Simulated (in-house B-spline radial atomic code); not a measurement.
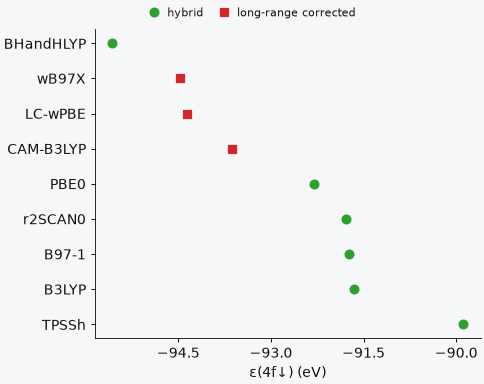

The erbium ion Er⁶⁺ in the configuration [Kr] 4d10 4f10 5s2 5p4 (high spin). All runs are scalar-relativistic, spin-polarised and spherical, computed with an in-house B-spline radial code (spin-free X2C). The plot shows the eigenvalue (eV) of the 4f down orbital by 9 methods.

Question: Rank the methods.

Answer: The deepest is BHandHLYP (−95.57) and the shallowest TPSSh (−89.89), a spread of 5.68 eV. In order (eV): BHandHLYP (−95.57), wB97X (−94.48), LC-wPBE (−94.35), CAM-B3LYP (−93.63), PBE0 (−92.29), r2SCAN0 (−91.79), B97-1 (−91.74), B3LYP (−91.65), TPSSh (−89.89).

Cost: 9 timed runs behind this took 1.2 to 4 s of wall time each (median 1.3 s), on one thread (processor not recorded).
